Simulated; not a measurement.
# From density of states to photoemission: MoSi₂

MoSi₂ in the tetragonal space group I4/mmm, with a = 3.200 Å and c = 7.861 Å. A PBE calculation by the program (a plane-wave cutoff of 420 eV and 18 × 18 × 18 k-points); the density of states was taken on 24 × 24 × 24 k-points. Each shell's density of states is weighted with its atomic cross section and its angular factor (linearly polarised light, analyser at 0°) and broadened (Gaussian of 0.35 eV, Lorentzian of 0.05 eV growing by 0.03 eV per eV of depth).

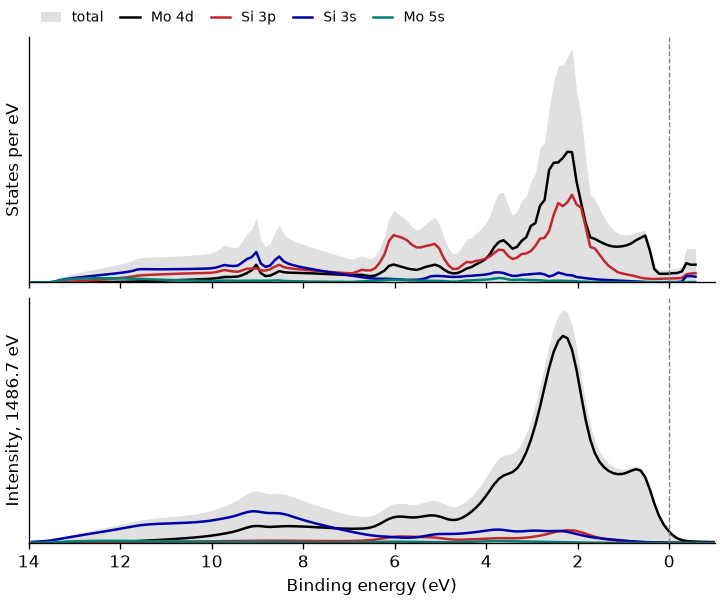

Of the filled states in the plot 37 % are Si 3p, but they give 6 % of the intensity that these states yield at 1486.7 eV, since their cross section per electron is small. In the plot the spectrum peaks at 2.3 eV (Mo 4d, 89 %), 5.1 eV (Mo 4d, 64 %) and 9.0 eV (Si 3s, 61 %).

Measured spectra hold satellites and a background too, and their peaks are shifted by self-energy effects.

The run (SCF and DOS, PBE, Si2Mo, 3 atoms, k-mesh 18×18×18, cutoff 420 eV, dense mesh 24×24×24) took 30 s on 4 threads of Intel Xeon at 2.50GHz (Skylake/Cascade Lake), shared host.
